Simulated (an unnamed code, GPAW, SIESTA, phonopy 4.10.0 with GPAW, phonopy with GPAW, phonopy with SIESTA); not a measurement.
# SrTiO3 (Tausonite): zone-centre modes from displaced atoms

Aim: the zone-centre modes of SrTiO3 (Tausonite) from the forces on displaced atoms, in more than one program.

Calculated with GPAW 26.7.0; DFT LDA, scalar-relativistic, plane waves, GPAW PAW setups (first level).

### 1. Set-up

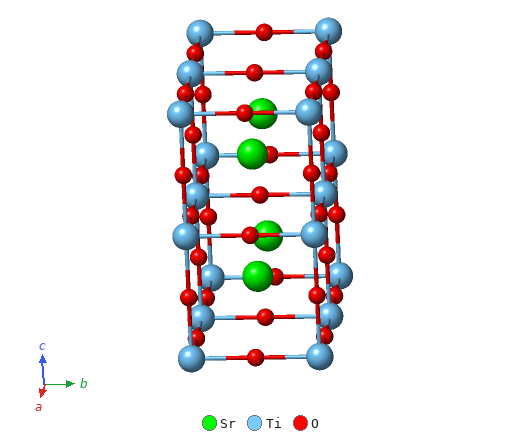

The cell as given, slightly off an axis (strontium green, titanium blue, oxygen red). 2×1×2 cells are drawn. Some periodic images of atoms are drawn too.

### 2. A first look

A cheap run with smearing and empty bands tells whether the crystal has a gap, which sets the smearing width and the k meshes later on.

This step: DFT LDA, scalar-relativistic, plane waves, PAW (unnamed code).

input.yaml reads:

```yaml
crystal:
  lattice:
    - [3.90528, 0.0, 0.0]
    - [0.0, 3.90528, 0.0]
    - [0.0, 0.0, 3.90528]
  atoms:
    - { symbol: Sr, position: [0.5, 0.5, 0.5] }
    - { symbol: Ti, position: [0.0, 0.0, 0.0] }
    - { symbol: O, position: [0.5, 0.0, 0.0] }
    - { symbol: O, position: [0.0, 0.5, 0.0] }
    - { symbol: O, position: [0.0, 0.0, 0.5] }
kpoints:
  mp_grid: { grid: [6, 6, 6] }
hamiltonian:
  xc: lda
scf:
  occupations: { method: gaussian, width: 0.1 }
output:
  forces: true
  stress: true
  eigenvalues: true
```

Started as:

```
$ dft run input.yaml --threads 4 --pin off --max-ram 9216MiB --backend cpu --events-out ev --progress --plain --runs-dir out
```

Numbers of over 12 decimals in the logs are rounded to 6 here.

The log of the run:

```text
Engine: dft, x86_64-unknown-linux-gnu
Pseudopotentials: kind: paw
Pseudopotential: Sr, paw, valence charge 10, recommended cutoff 420 eV (normal), Sr.paw
Pseudopotential: Ti, paw, valence charge 12, recommended cutoff 420 eV (normal), Ti.paw
Pseudopotential: O, paw, valence charge 6, recommended cutoff 420 eV (normal), O.paw
Functional definition: SPW92
  exchange = slater_x
  correlation = pw_c
Crystal: 5 atoms, lattice volume = 59.560 Å³
Basis set: ecut = 420 eV, 1189 PW (Γ)
Bands: 25, of which v1, the nominal top of the filled ones, is band 20 counted from 1 (19 counted from 0)
Symmetry: 48 space group operations
Space group: Pm-3m (ITA 221), of the structure as read, at distance tolerance 3.9e-5 Å
k-points: 20 of 216
Non-local potential: Sr, projectors of the file, l = 0: 3, l = 1: 2, l = 2: 2
Non-local potential: Ti, projectors of the file, l = 0: 3, l = 1: 2, l = 2: 3, l = 3: 1
[...]
--- Forces (eV/Å), atoms counted from 1 ---
  atom   1  Sr    -0.00000000    -0.00000000     0.00000000
  atom   2  Ti    -0.00000000    -0.00000000    -0.00000000
  atom   3  O      0.00000000    -0.00000000     0.00000000
  atom   4  O      0.00000000    -0.00000000     0.00000000
  atom   5  O      0.00000000    -0.00000000     0.00000000
  max |Σ_I F_I| component: 1.45e-29 eV/Å
--- Stress (GPa, compression-positive) ---
       -7.318684       0.000000      -0.000000
        0.000000      -7.318684       0.000000
        0.000000       0.000000      -7.318684
  P = ⅓ Tr σ = -7.3187 GPa (-73.187 kbar)
--- Band table (eV; the first three rows and the last of 20) ---
  k-point 0: bands = [... 16 lower, 8.4147, 9.2557, 9.2557, 9.2557, 11.3867, 11.3867, 11.3867, 13.9759, ... 1 higher]
  k-point 1: bands = [... 16 lower, 8.1763, 8.4905, 9.1028, 9.1028, 11.4283, 11.9800, 11.9800, 13.9847, ... 1 higher]
  k-point 2: bands = [... 16 lower, 7.4815, 7.7605, 8.9360, 8.9360, 11.5147, 12.9351, 12.9351, 13.9933, ... 1 higher]
  k-point 19: bands = [... 16 lower, 5.8360, 9.6051, 9.6051, 9.6051, 14.0572, 14.0572, 14.0572, 16.4920, ... 1 higher]
[key lines of the parts left out:]
SCF converged after 6 iterations
Free energy (F): -7569.370020 eV
Fermi energy:    10.495977 eV
```

Wall time 0.55 s (4 threads of Intel Xeon Platinum 8488C (Sapphire Rapids), shared host); peak memory 0.41 GiB; 1.5 s of CPU time.

Numbers from this step:

| Property | Result |
| --- | --- |
| pressure | -7.319 GPa |
| gap on the k-mesh | 1.782 eV |
| volume per atom | 11.91 Å³ |

A gap of 1.8 eV opens on this mesh, so the crystal is taken as an insulator; the start stands at -7.3 GPa.

### 3. Relaxing the cell, GPAW LDA

A level has its own equilibrium cell, which is sought here; levels that aren't relaxed below take the first one's cell. Plane waves don't move with the atoms and converge with the cutoff; the PAW setups add fixed atomic parts.

This step: DFT LDA, scalar-relativistic, plane waves, GPAW PAW setups (GPAW 26.7.0).

relax.py reads:

```python
import os
import numpy as np
from ase.io import read, write
from gpaw import GPAW, PW, FermiDirac
from ase.constraints import FixSymmetry
from ase.optimize import BFGS
from ase.filters import FrechetCellFilter

def calculator(label):
    return GPAW(mode=PW(850), xc='LDA', kpts={'size': (6, 6, 6), 'gamma': True}, occupations=FermiDirac(0.01),
                convergence={'forces': 1e-4, 'density': 1e-7}, maxiter=200, txt=label + '.txt')

atoms = read('POSCAR')
atoms.set_constraint(FixSymmetry(atoms, symprec=1e-3))
atoms.calc = calculator('relax')
opt = BFGS(FrechetCellFilter(atoms), trajectory='relax.traj')
if not opt.run(fmax=0.002, steps=80):
    raise RuntimeError('relaxation not converged')
print('cell', atoms.cell.cellpar().round(4), 'volume per atom', round(atoms.get_volume() / len(atoms), 4))
```

POSCAR reads:

```
Sr Ti O 
 1.0000000000000000
     3.9052799999999999    0.0000000000000000    0.0000000000000000
     0.0000000000000000    3.9052799999999999    0.0000000000000000
     0.0000000000000000    0.0000000000000000    3.9052799999999999
 Sr  Ti  O  
   1   1   3
Direct
  0.5000000000000000  0.5000000000000000  0.5000000000000000
  0.0000000000000000  0.0000000000000000  0.0000000000000000
  0.5000000000000000  0.0000000000000000  0.0000000000000000
  0.0000000000000000  0.5000000000000000  0.0000000000000000
  0.0000000000000000  0.0000000000000000  0.5000000000000000
```

Started as:

```
$ mpirun -n 4 gpaw python relax.py
```

The log of the run:

```text
[clock times left out]
Step          Energy          fmax
BFGS:    0      -43.834410        0.463166
BFGS:    1      -43.842933        0.409931
BFGS:    2      -43.872175        0.017613
BFGS:    3      -43.872285        0.000611
cell [ 3.8622  3.8622  3.8622 90.     90.     90.    ] volume per atom 11.5221
cell [ 3.8622  3.8622  3.8622 90.     90.     90.    ] volume per atom 11.5221
cell [ 3.8622  3.8622  3.8622 90.     90.     90.    ] volume per atom 11.5221
cell [ 3.8622  3.8622  3.8622 90.     90.     90.    ] volume per atom 11.5221
```

Step by step:

```csv
step,energy less that of the first step (eV),volume (Å³)
1,0.0000,59.56
2,-0.0085,59.32
3,-0.0378,57.54
4,-0.0379,57.61
```

```csv
"conventional cell, symmetrised",before,after,change
a (Å),3.905,3.862,-1.1 %
b (Å),3.905,3.862,-1.1 %
c (Å),3.905,3.862,-1.1 %
volume (Å³/atom),11.91,11.52,-3.3 %
```

The relaxed structure:

```xyz
5
Lattice="3.8622 0.0000 0.0000 0.0000 3.8622 0.0000 0.0000 0.0000 3.8622" Properties=species:S:1:pos:R:3 pbc="T T T"
Sr    1.9311    1.9311    1.9311
Ti    0.0000    0.0000    0.0000
O     1.9311    0.0000    0.0000
O     0.0000    1.9311    0.0000
O     0.0000    0.0000    1.9311
```

Worked out from the results:

| Property | Result |
| --- | --- |
| volume per atom | 11.52 Å³ |

The cutoff is raised for this step, since the stress converges more slowly than the forces and a low one would shrink the cell.

### 4. Forces on displaced atoms, GPAW LDA (own cell)

At the zone centre all cells move alike, so single atoms of the unit cell are moved, by 0.02 Å along the few directions that symmetry leaves unlike.

forces.py reads:

```python
import os
import numpy as np
from ase.io import read, write
from gpaw import GPAW, PW, FermiDirac
from glob import glob
from ase.parallel import parprint, world

def calculator(label):
    return GPAW(mode=PW(600), xc='LDA', kpts={'size': (6, 6, 6), 'gamma': True}, occupations=FermiDirac(0.01),
                convergence={'forces': 1e-4, 'density': 1e-7}, maxiter=200, txt=label + '.txt')

forces = []
for name in sorted(glob('POSCAR-*')):
    atoms = read(name, format='vasp')
    atoms.calc = calculator(name.replace('POSCAR', 'disp'))
    forces.append(atoms.get_forces())
    parprint(name, 'energy', round(atoms.get_potential_energy(), 6), 'eV  largest force', round(float(abs(forces[-1]).max()), 5), 'eV/A', flush=True)
if world.rank == 0:
    np.save('forces.npy', np.array(forces))
```

POSCAR reads:

```
Sr Ti O 
 1.0000000000000000
     3.8621950000000007    0.0000000000000000    0.0000000000000000
     0.0000000000000000    3.8621950000000007    0.0000000000000000
     0.0000000000000000    0.0000000000000000    3.8621950000000007
 Sr  Ti  O  
   1   1   3
Direct
  0.4999999999999999  0.4999999999999999  0.4999999999999999
  0.0000000000000000  0.0000000000000000  0.0000000000000000
  0.4999999999999999  0.0000000000000000  0.0000000000000000
  0.0000000000000000  0.4999999999999999  0.0000000000000000
  0.0000000000000000  0.0000000000000000  0.4999999999999999
```

displace.py reads:

```python
import phonopy
from phonopy.interface.calculator import read_crystal_structure, write_supercells_with_displacements

cell, info = read_crystal_structure('POSCAR', interface_mode='vasp')
ph = phonopy.Phonopy(cell, supercell_matrix=[1, 1, 1], primitive_matrix='P')
ph.generate_displacements(distance=0.02)
write_supercells_with_displacements('vasp', ph.supercell, ph.supercells_with_displacements)
ph.save('phonopy_disp.yaml')
print(len(ph.supercells_with_displacements), 'displaced supercells of', len(ph.supercell), 'atoms')
```

Started as:

```
$ python displace.py
$ mpirun -n 4 gpaw python forces.py
```

The log of the run:

```text
POSCAR-001 energy -43.579281 eV  largest force 0.07787 eV/A
POSCAR-002 energy -43.579488 eV  largest force 0.06441 eV/A
POSCAR-003 energy -43.578338 eV  largest force 0.18746 eV/A
```

Worked out from the results:

| Quantity | Value |
| --- | --- |
| net force left over, by displaced cell | 0, 2.00e-5, 1.00e-4 eV/Å |

The largest force components lie between 0.064 and 0.19 eV/Å. The forces are taken at 600 eV, well under the cutoff of the relaxation, so they carry a larger basis error.

### 5. From forces to phonons, GPAW LDA (own cell)

Forces over shifts give the constants, symmetry fills in the rest, and the drift of the forces is removed so that the acoustic modes vanish at Γ.

phonons.py reads:

```python
import numpy as np
import phonopy

ph = phonopy.load('phonopy_disp.yaml', produce_fc=False, is_nac=False)
f = np.load('forces.npy')
ph.forces = f - f.mean(axis=1, keepdims=True)
ph.produce_force_constants()
ph.symmetrize_force_constants()
ph.run_qpoints([[0, 0, 0]])
print('THz', np.round(ph.qpoints.frequencies[0], 3))
ph.set_irreps([0, 0, 0], degeneracy_tolerance=0.05)
ph.show_irreps()
```

Started as:

```
$ python phonons.py
```

The log of the run:

```text
THz [-0.     0.     0.     0.148  0.148  0.148  5.053  5.053  5.053  6.805
  6.805  6.805 16.666 16.666 16.666]

-------------------------------
  Irreducible representations
-------------------------------
q-point: [0. 0. 0.]
Point group: m-3m
Point group at q-point: m-3m

Original rotation matrices:

     1         2         3         4         5         6
 --------  --------  --------  --------  --------  --------
  1  0  0  -1  0  0   0 -1  0   0  1  0  -1  0  0   1  0  0
  0  1  0   0 -1  0   1  0  0  -1  0  0   0 -1  0   0  1  0
  0  0  1   0  0 -1   0  0  1   0  0 -1   0  0  1   0  0 -1

     7         8         9        10        11        12
 --------  --------  --------  --------  --------  --------
  0  1  0   0 -1  0   1  0  0  -1  0  0   0 -1  0   0  1  0
 -1  0  0   1  0  0   0 -1  0   0  1  0  -1  0  0   1  0  0
  0  0  1   0  0 -1   0  0 -1   0  0  1   0  0 -1   0  0  1

    13        14        15        16        17        18
 --------  --------  --------  --------  --------  --------
 -1  0  0   1  0  0   0  1  0   0 -1  0   0  0  1   0  0 -1
  0  1  0   0 -1  0   1  0  0  -1  0  0   1  0  0  -1  0  0
  0  0 -1   0  0  1   0  0 -1   0  0  1   0  1  0   0 -1  0

    19        20        21        22        23        24
 --------  --------  --------  --------  --------  --------
  0  0  1   0  0 -1   0  0  1   0  0 -1   0  0  1   0  0 -1
  0 -1  0   0  1  0  -1  0  0   1  0  0   0  1  0   0 -1  0
  1  0  0  -1  0  0   0 -1  0   0  1  0  -1  0  0   1  0  0

    25        26        27        28        29        30
 --------  --------  --------  --------  --------  --------
  0  0 -1   0  0  1   0  0 -1   0  0  1   0  0 -1   0  0  1
  1  0  0  -1  0  0   0 -1  0   0  1  0  -1  0  0   1  0  0
  0 -1  0   0  1  0  -1  0  0   1  0  0   0  1  0   0 -1  0

    31        32        33        34        35        36
 --------  --------  --------  --------  --------  --------
  0  0 -1   0  0  1   0  1  0   0 -1  0   1  0  0  -1  0  0
[...]
37        38        39        40        41        42
 --------  --------  --------  --------  --------  --------
[...]
43        44        45        46        47        48
 --------  --------  --------  --------  --------  --------
[...]
Transformation matrix:

 1.000  0.000  0.000
 0.000  1.000  0.000
 0.000  0.000  1.000

Rotation matrices after transformation matrix:

     E         i        C4        S4       C4^2       sgh
 --------  --------  --------  --------  --------  --------
[...]
C4        S4       C4^2       sgh       C2        sgd
 --------  --------  --------  --------  --------  --------
[...]
C4^2       sgh       C2        sgd       C3        S6
 --------  --------  --------  --------  --------  --------
[...]
C2        sgd       C3        S6        C4        S4
 --------  --------  --------  --------  --------  --------
[...]
C3        S6        C2        sgd       C3        S6
 --------  --------  --------  --------  --------  --------
[...]
C4        S4        C3        S6        C4        S4
 --------  --------  --------  --------  --------  --------
[...]
0  1  0   0 -1  0   0  0  1   0  0 -1   0  0  1   0  0 -1
  1  0  0  -1  0  0   1  0  0  -1  0  0   0 -1  0   0  1  0

    C3        S6        C2        sgd       C3        S6
 --------  --------  --------  --------  --------  --------
  0 -1  0   0  1  0  -1  0  0   1  0  0   0 -1  0   0  1  0
  0  0  1   0  0 -1   0  0  1   0  0 -1   0  0 -1   0  0  1
 -1  0  0   1  0  0   0  1  0   0 -1  0   1  0  0  -1  0  0

    C2        sgd       C3        S6        C4        S4
 --------  --------  --------  --------  --------  --------
 -1  0  0   1  0  0   0  1  0   0 -1  0   1  0  0  -1  0  0
  0  0 -1   0  0  1   0  0 -1   0  0  1   0  0 -1   0  0  1
  0 -1  0   0  1  0  -1  0  0   1  0  0   0  1  0   0 -1  0

Character table:

  1 (  -0.000): T1u
    ( 3,   0.0) ( 3, 180.0) ( 1,   0.0) ( 1, 180.0) ( 1, 180.0) ( 1,   0.0)
    ( 1,   0.0) ( 1, 180.0) ( 1, 180.0) ( 1,   0.0) ( 1, 180.0) ( 1,   0.0)
    ( 1, 180.0) ( 1,   0.0) ( 1, 180.0) ( 1,   0.0) ( 0,   0.0) ( 0,   0.0)
    ( 1, 180.0) ( 1,   0.0) ( 0,   0.0) ( 0,   0.0) ( 1,   0.0) ( 1, 180.0)
    ( 0,   0.0) ( 0,   0.0) ( 1, 180.0) ( 1,   0.0) ( 0,   0.0) ( 0,   0.0)
    ( 1,   0.0) ( 1, 180.0) ( 0,   0.0) ( 0,   0.0) ( 1,   0.0) ( 1, 180.0)
    ( 0,   0.0) ( 0,   0.0) ( 1, 180.0) ( 1,   0.0) ( 0,   0.0) ( 0,   0.0)
    ( 1, 180.0) ( 1,   0.0) ( 0,   0.0) ( 0,   0.0) ( 1,   0.0) ( 1, 180.0)

  4 (   0.148): T1u
    ( 3,   0.0) ( 3, 180.0) ( 1,   0.0) ( 1, 180.0) ( 1, 180.0) ( 1,   0.0)
    ( 1,   0.0) ( 1, 180.0) ( 1, 180.0) ( 1,   0.0) ( 1, 180.0) ( 1,   0.0)
    ( 1, 180.0) ( 1,   0.0) ( 1, 180.0) ( 1,   0.0) ( 0,   0.0) ( 0,   0.0)
    ( 1, 180.0) ( 1,   0.0) ( 0,   0.0) ( 0,   0.0) ( 1,   0.0) ( 1, 180.0)
    ( 0,   0.0) ( 0,   0.0) ( 1, 180.0) ( 1,   0.0) ( 0,   0.0) ( 0,   0.0)
    ( 1,   0.0) ( 1, 180.0) ( 0,   0.0) ( 0,   0.0) ( 1,   0.0) ( 1, 180.0)
    ( 0,   0.0) ( 0,   0.0) ( 1, 180.0) ( 1,   0.0) ( 0,   0.0) ( 0,   0.0)
    ( 1, 180.0) ( 1,   0.0) ( 0,   0.0) ( 0,   0.0) ( 1,   0.0) ( 1, 180.0)

  7 (   5.053): T1u
[...]
10 (   6.805): T2u
[...]
13 (  16.666): T1u
    ( 3,   0.0) ( 3, 180.0) ( 1,   0.0) ( 1, 180.0) ( 1, 180.0) ( 1,   0.0)
    ( 1,   0.0) ( 1, 180.0) ( 1, 180.0) ( 1,   0.0) ( 1, 180.0) ( 1,   0.0)
    ( 1, 180.0) ( 1,   0.0) ( 1, 180.0) ( 1,   0.0) ( 0,   0.0) ( 0,   0.0)
    ( 1, 180.0) ( 1,   0.0) ( 0,   0.0) ( 0,   0.0) ( 1,   0.0) ( 1, 180.0)
    ( 0,   0.0) ( 0,   0.0) ( 1, 180.0) ( 1,   0.0) ( 0,   0.0) ( 0,   0.0)
    ( 1,   0.0) ( 1, 180.0) ( 0,   0.0) ( 0,   0.0) ( 1,   0.0) ( 1, 180.0)
    ( 0,   0.0) ( 0,   0.0) ( 1, 180.0) ( 1,   0.0) ( 0,   0.0) ( 0,   0.0)
    ( 1, 180.0) ( 1,   0.0) ( 0,   0.0) ( 0,   0.0) ( 1,   0.0) ( 1, 180.0)
```

Numbers from this step:

```
highest optical zone-centre mode (no LO-TO term) : 555.9 cm⁻¹
lowest optical zone-centre mode                  : 4.94 cm⁻¹
```

No LO-TO term; unit eigenvectors of the mass-weighted matrix. The modes at Γ (shares of kinetic energy by element, %):

```csv
mode,frequency (cm⁻¹),symmetry,Sr %,Ti %,O %
1,0.0,T1u,48,26,26
2,0.0,T1u,48,26,26
3,0.0,T1u,48,26,26
4,4.9,T1u,11,17,73
5,4.9,T1u,11,17,73
6,4.9,T1u,11,17,73
7,168.6,T1u,42,57,1
8,168.6,T1u,42,57,1
9,168.6,T1u,42,57,1
10,227.0,T2u,0,0,100
11,227.0,T2u,0,0,100
12,227.0,T2u,0,0,100
13,555.9,T1u,0,0,100
14,555.9,T1u,0,0,100
15,555.9,T1u,0,0,100
```

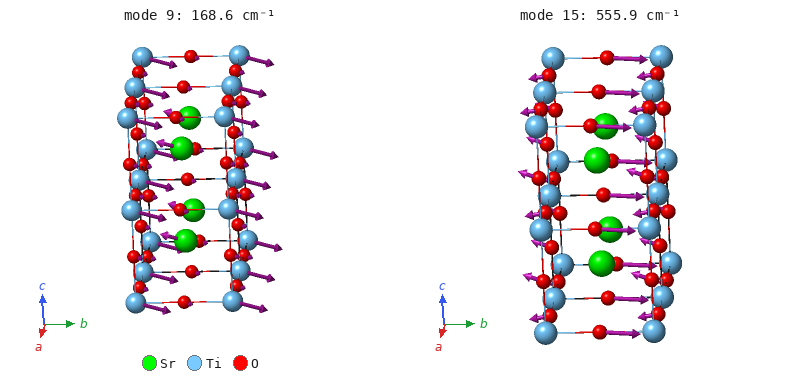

Displacement patterns of modes 9 and 15 at Γ; arrows are exaggerated. 2×1×2 cells are drawn. Some periodic images of atoms are drawn too.

The lowest optical mode at Γ lies at 5 cm⁻¹.

### 6. Relaxing the cell, SIESTA LDA DZP

A level has its own equilibrium cell, which is sought here; levels that aren't relaxed below take the first one's cell. Strictly confined atomic orbitals (DZP) keep the basis small; forces then carry an error of the basis and a ripple from the real-space grid.

This step: DFT LDA, numerical atomic orbitals (DZP), PseudoDojo norm-conserving pseudopotentials converted to PSML (SIESTA 5.4.2).

relax.py reads:

```python
import os
import numpy as np
from ase.io import read, write
from ase.units import Rydberg
from ase.calculators.siesta import Siesta
from ase.calculators.siesta.parameters import Species
from ase.constraints import FixSymmetry
from ase.optimize import BFGS
from ase.filters import FrechetCellFilter

def calculator(label):
    return Siesta(label='siesta', directory=label, command='mpirun -n 4 siesta < PREFIX.fdf > PREFIX.out', xc='PW92', basis_set='DZP',
                  energy_shift=0.005 * Rydberg, mesh_cutoff=800 * Rydberg, spin='non-polarized', pseudo_path=os.path.abspath('pseudo'), symlink_pseudos=True,
                  species=[Species(symbol=e, basis_set='DZP', pseudopotential=e + '.psml') for e in ['Sr', 'Ti', 'O']],
                  fdf_arguments={'kgrid.MonkhorstPack': ['6 0 0 0.0', '0 6 0 0.0', '0 0 6 0.0'], 'SCF.DM.Tolerance': 1e-6, 'MaxSCFIterations': 200, 'SCF.MustConverge': True,
                                 'ElectronicTemperature': '0.01 eV', 'SCF.Mixer.Weight': 0.2, 'SCF.Mixer.History': 8, 'Diag.ParallelOverK': True,
                                 'Grid.CellSampling': ['0.5 0.5 0.0', '0.5 0.0 0.5', '0.0 0.5 0.5']})

atoms = read('POSCAR')
atoms.set_constraint(FixSymmetry(atoms, symprec=1e-3))
atoms.calc = calculator('relax')
opt = BFGS(FrechetCellFilter(atoms), trajectory='relax.traj')
if not opt.run(fmax=0.002, steps=80):
    raise RuntimeError('relaxation not converged')
print('cell', atoms.cell.cellpar().round(4), 'volume per atom', round(atoms.get_volume() / len(atoms), 4))
```

POSCAR is that of step 4.

Started as:

```
$ python relax.py
```

The log of the run:

```text
[clock times left out]
Step          Energy          fmax
BFGS:    0    -3902.450069        0.151118
BFGS:    1    -3902.450979        0.131203
BFGS:    2    -3902.453949        0.010895
BFGS:    3    -3902.453969        0.000978
cell [ 3.8759  3.8759  3.8759 90.     90.     90.    ] volume per atom 11.6449
```

Relaxation path:

```csv
step,energy less that of the first step (eV),volume (Å³)
1,0.0000,57.61
2,-0.0009,57.69
3,-0.0039,58.18
4,-0.0039,58.22
```

```csv
"conventional cell, symmetrised",before,after,change
a (Å),3.862,3.876,+0.4 %
b (Å),3.862,3.876,+0.4 %
c (Å),3.862,3.876,+0.4 %
volume (Å³/atom),11.52,11.64,+1.1 %
```

Final coordinates:

```xyz
5
Lattice="3.8759 0.0000 0.0000 0.0000 3.8759 0.0000 0.0000 0.0000 3.8759" Properties=species:S:1:pos:R:3 pbc="T T T"
Sr    1.9379    1.9379    1.9379
Ti    0.0000    0.0000    0.0000
O     1.9379    0.0000    0.0000
O     0.0000    1.9379    0.0000
O     0.0000    0.0000    1.9379
```

Numbers from this step:

| Item | Value |
| --- | --- |
| volume per atom | 11.64 Å³ |

Its volume is 1.1 % above that of the first level.

(Part 1 of 2 ends here.)

[Host names and launcher messages were left out of these logs when they were recorded.]

[Logs are printed without paths, hosts, clocks, repeated set-up lines and the standing remarks that a program may print on its own settings, such as how far it seeks lower states.]

[Hosts, paths, dates, database ids (printed as entryN), source tags and the programs' standing remarks are cut or masked in the printed files.]
